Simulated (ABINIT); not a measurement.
# WN2 (P-6m2): G0W0 in ABINIT against the exchange cutoff, part 2 of 2

Aim: move the exchange cutoff of a G0W0 run on WN2 (P-6m2) over a wide range.

ABINIT 10.8.3; LDA and many-body steps on it, plane waves. Known limits of the many-body steps: not at the basis limit; no spin-orbit coupling; coarse k mesh.

So far. Step 2 (Screening, 3×3×4 mesh, 23 bands, screening to 106.1 eV): Local fields lower ε∞ by 7 %. On a Γ-centred mesh this coarse the value itself is usually too large, while a short band sum pulls it down.

## Step 5: 14.4 Ha

Level of this step: G0W0 on LDA, plane waves, norm-conserving pseudopotentials (ABINIT).

The self-energy is evaluated for the states that the input lists, and the levels follow from it, in one-shot runs by the linearised quasiparticle equation.

Input file run.abi:

```
acell 3*1.0 Angstrom
rprim 
  2.916411721865 -0.000000000017 0.000000000000
  -1.458205860918 2.525686639039 0.000000000000
  0.000000000000 0.000000000000 3.901108730000
ntypat 2
znucl 74 7
natom 3
typat 1 2 2
xred 
  0.666666666667 0.333333333333 0.500000000000
  0.000000000000 -0.000000000000 0.818249040000
  0.000000000000 -0.000000000000 0.181750960000
pp_dirpath "pseudos"
pseudos "W.upf, N.upf"
ecut 36
ngkpt 3 3 4
nshiftk 1
shiftk 0 0 0
kptopt 1
chksymbreak 0
istwfk *1
occopt 1
irdwfk 1
optdriver 4
nband 23
gwcalctyp 0
ecutsigx 14.4
symsigma 1
nkptgw 3
kptgw 
  0.3333333333 0.3333333333 0.5000000000
  0.3333333333 0.3333333333 0.0000000000
  0.0000000000 0.0000000000 0.0000000000
bdgw 
  11 14
  11 14
  10 14
ecuteps 3.9
irdscr 1
ppmodel 1
indata_prefix "in"
outdata_prefix "out"
tmpdata_prefix "tmp"
```

Launch:

```bash
> OMP_NUM_THREADS=1 mpirun -n 4 abinit run.abi > log
```

The program printed:

```text
.Version 10.8.3 of ABINIT. v10.8.2 released Aug 2026.

 Symmetries : space group P-6 m 2 (#187); Bravais hP (primitive hexag.)
[... echo of the input left out ...]
== DATASET  1 ==================================================================
-   mpi_nproc: 4, omp_nthreads: 1 (-1 if OMP is not activated)

--- !DatasetInfo
iteration_state: {dtset: 1, }
dimensions: {natom: 3, nkpt: 9, mband: 23, nsppol: 1, nspinor: 1, nspden: 1, mpw: 2041, }
cutoff_energies: {ecut:  36.0, pawecutdg:  -1.0, }
[...]
Band     E0 <VxcDFT>   SigX SigC(E0)      Z dSigC/dE  Sig(E)    E-E0       E
[...]
13  15.556 -17.597 -12.663  -2.436   0.814  -0.228 -15.562   2.034  17.591
       14  15.556 -17.597 -12.663  -2.436   0.814  -0.228 -15.562   2.034  17.591

== END DATASET(S) ==============================================================
================================================================================

 -outvars: echo values of variables after computation  --------
           etotal      0.0000000000E+00
            nband          23
             nkpt           9
          spgroup         187
 [... the other variables as echoed above ...]

 Calculation completed.
```

The job ended after 2.9 s (4 MPI ranks of Arm Neoverse V1, shared host; peak memory 0.09 GiB; 11 s of CPU time).

This step gave:

* G0W0 gap on the points computed: 1.791 eV
* starting gap on the mesh: 1.260 eV
* k of the valence top: 0.3333, 0.3333, 0.5
* k of the conduction bottom: 0.3333, 0.3333, 0
* least direct G0W0 gap on the computed points: 2.030 eV

The gap on the mesh goes from 1.26 eV to 1.79 eV, a correction of +0.53 eV.

## Step 6: 25.2 Ha

Edit run.abi of step 5 so:

```diff
@@ -27,3 +27,3 @@
 gwcalctyp 0
-ecutsigx 14.4
+ecutsigx 25.2
 symsigma 1
```

The program printed:

```text
.Version 10.8.3 of ABINIT. v10.8.2 released Aug 2026.

 Symmetries : space group P-6 m 2 (#187); Bravais hP (primitive hexag.)
[... echo of the input left out ...]
== DATASET  1 ==================================================================
-   mpi_nproc: 4, omp_nthreads: 1 (-1 if OMP is not activated)

--- !DatasetInfo
iteration_state: {dtset: 1, }
dimensions: {natom: 3, nkpt: 9, mband: 23, nsppol: 1, nspinor: 1, nspden: 1, mpw: 2041, }
cutoff_energies: {ecut:  36.0, pawecutdg:  -1.0, }
[...]
Band     E0 <VxcDFT>   SigX SigC(E0)      Z dSigC/dE  Sig(E)    E-E0       E
[...]
13  15.556 -17.597 -12.713  -2.436   0.814  -0.228 -15.603   1.994  17.550
       14  15.556 -17.597 -12.713  -2.436   0.814  -0.228 -15.603   1.994  17.550

== END DATASET(S) ==============================================================
================================================================================

 -outvars: echo values of variables after computation  --------
           etotal      0.0000000000E+00
            nband          23
             nkpt           9
          spgroup         187
 [... the other variables as echoed above ...]

 Calculation completed.
```

The job ended after 2.9 s (4 MPI ranks; peak memory 0.09 GiB; 11 s of CPU time).

This step gave:

| Quantity | Value |
| --- | --- |
| G0W0 gap on the points computed | 1.806 eV |
| starting gap on the mesh | 1.260 eV |
| k of the valence top | 0.3333, 0.3333, 0.5 |
| k of the conduction bottom | 0.3333, 0.3333, 0 |
| least direct G0W0 gap on the computed points | 2.049 eV |

Against the run before, the gap moves by +0.015 eV.

## Step 7: 36 Ha

Edit run.abi of step 6 so:

```diff
@@ -27,3 +27,3 @@
 gwcalctyp 0
-ecutsigx 25.2
+ecutsigx 36
 symsigma 1
```

The program printed:

```text
.Version 10.8.3 of ABINIT. v10.8.2 released Aug 2026.

 Symmetries : space group P-6 m 2 (#187); Bravais hP (primitive hexag.)
[... echo of the input left out ...]
== DATASET  1 ==================================================================
-   mpi_nproc: 4, omp_nthreads: 1 (-1 if OMP is not activated)

--- !DatasetInfo
iteration_state: {dtset: 1, }
dimensions: {natom: 3, nkpt: 9, mband: 23, nsppol: 1, nspinor: 1, nspden: 1, mpw: 2041, }
cutoff_energies: {ecut:  36.0, pawecutdg:  -1.0, }
[...]
Band     E0 <VxcDFT>   SigX SigC(E0)      Z dSigC/dE  Sig(E)    E-E0       E
[...]
13  15.556 -17.597 -12.717  -2.436   0.814  -0.228 -15.606   1.990  17.547
       14  15.556 -17.597 -12.717  -2.436   0.814  -0.228 -15.606   1.990  17.547

== END DATASET(S) ==============================================================
================================================================================

 -outvars: echo values of variables after computation  --------
           etotal      0.0000000000E+00
            nband          23
             nkpt           9
          spgroup         187
 [... the other variables as echoed above ...]

 Calculation completed.
```

Elapsed: 2.9 s, on 4 MPI ranks; peak memory 0.09 GiB; 11 s of CPU time.

Numbers from this step:

* G0W0 gap on the points computed: 1.808 eV
* starting gap on the mesh: 1.260 eV
* k of the valence top: 0.3333, 0.3333, 0.5
* k of the conduction bottom: 0.3333, 0.3333, 0
* least direct G0W0 gap on the computed points: 2.052 eV

Against the run before, the gap moves by +0.002 eV.

## Step 8: The runs together

Times are wall times on 4 MPI ranks of Arm Neoverse V1, shared host, good to a factor of about two. A run's time includes the screening step that it read.

```csv
run,mesh,bands,screening cutoff (eV),DFT gap (eV),gap on the mesh (eV),direct (eV),ε∞ used,time
3.6 Ha,3×3×4,23,106.1,1.260,1.914,2.179,17.08,6.3 s
7.2 Ha,3×3×4,23,106.1,1.260,1.783,1.995,17.08,6.4 s
14.4 Ha,3×3×4,23,106.1,1.260,1.791,2.030,17.08,6.5 s
25.2 Ha,3×3×4,23,106.1,1.260,1.806,2.049,17.08,6.5 s
36 Ha,3×3×4,23,106.1,1.260,1.808,2.052,17.08,6.5 s
```

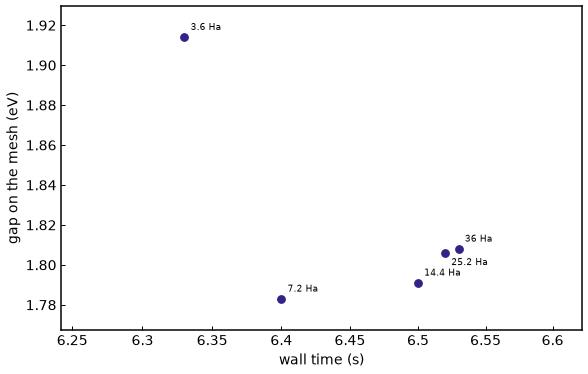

Result against wall time.

## Step 9: Results

- 3.6 Ha: 1.914 eV
- 7.2 Ha: 1.783 eV
- 14.4 Ha: 1.791 eV
- 25.2 Ha: 1.806 eV
- 36 Ha: 1.808 eV
- known limits: not at the basis limit; no spin-orbit coupling; coarse k mesh

**Reading.** The setting moved: exchange cutoff. From 3.6 Ha to 36 Ha the gap moves by −0.11 eV, not steadily: it passes through 1.78 eV. It holds to 0.03 eV from 7.2 Ha on. Bands and screening cutoff are coupled, so a series along one setting does not show full convergence. Below the screening cutoff the correlation part is cut too. Bands and cutoff are finite, so the gap is not at the basis limit. The miss can reach some tenths of an eV and take either sign; the mesh is an error of its own. In the G0W0 runs levels were corrected at 3 k points alone, so a gap called «on the mesh» is the least over those, and an edge elsewhere would be missed. The 3×3×4 mesh is coarse for this cell, which bears on the long-range parts of exchange and screening. The many-body steps are scalar-relativistic: spin-orbit coupling is not in them.

[Paths, hosts, dates, memory and timing lines, banners, echoed tables and standing remarks are left out of the program output.]

[Logs are printed without paths, hosts, clocks, repeated set-up lines and the standing remarks that a program may print on its own settings, such as how far it seeks lower states.]

[Runs of the session that timed out or met a known fault of the program may be left out.]

[Hosts, paths, dates, database ids (printed as entryN), source tags and the programs' standing remarks are cut or masked in the printed files.]

[G0W0 gaps are taken among the corrected bands and points alone; a level outside them can change the order at an edge.]

[Where the unnamed code stands beside ABINIT at settings called matched, ABINIT's density can come from a denser mesh and the files from another edition; pairs whose starting gaps differed by over 0.03 eV were left out, so agreement reads better than it is.]
